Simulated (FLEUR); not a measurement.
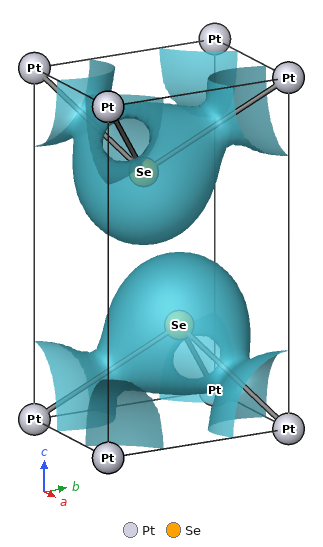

*PtSe2. Isosurface of the electron density at 0.5 e/Å³ (cyan), seen slightly off an axis. Sticks mark near contacts.*

Space group P-3m1.

The calculation used Kohn-Sham DFT of a periodic cell, revPBE, all-electron in FLEUR MaX-R8.1 (later development tree).

```
Pt Se
1.0
     3.72400    0.00000    0.00000
    -1.86200    3.22508    0.00000
     0.00000    0.00000    5.06200
Pt Se
1 2
Direct
  0.00000 0.00000 0.00000
  0.66667 0.33333 0.75000
  0.33333 0.66667 0.25000
```

### How is the density connected at this value?

At this value the density is joined into sheets. It bridges the shortest Pt–Se (2.49 Å) contacts, where the density stays above the isovalue. On the grid the lowest density along these lines, outside the cores, is 0.6 e/Å³ (Pt–Se, 2.49 Å).

Cost: the revPBE band structure behind this (3 atoms in its input) took 5.6 min on one thread of Arm Neoverse V1. Command: `inpgen -f crystal.txt -profile fastHighL; fleur_MPI; fleur_MPI (bands)`. The host was shared, so the time is rough.
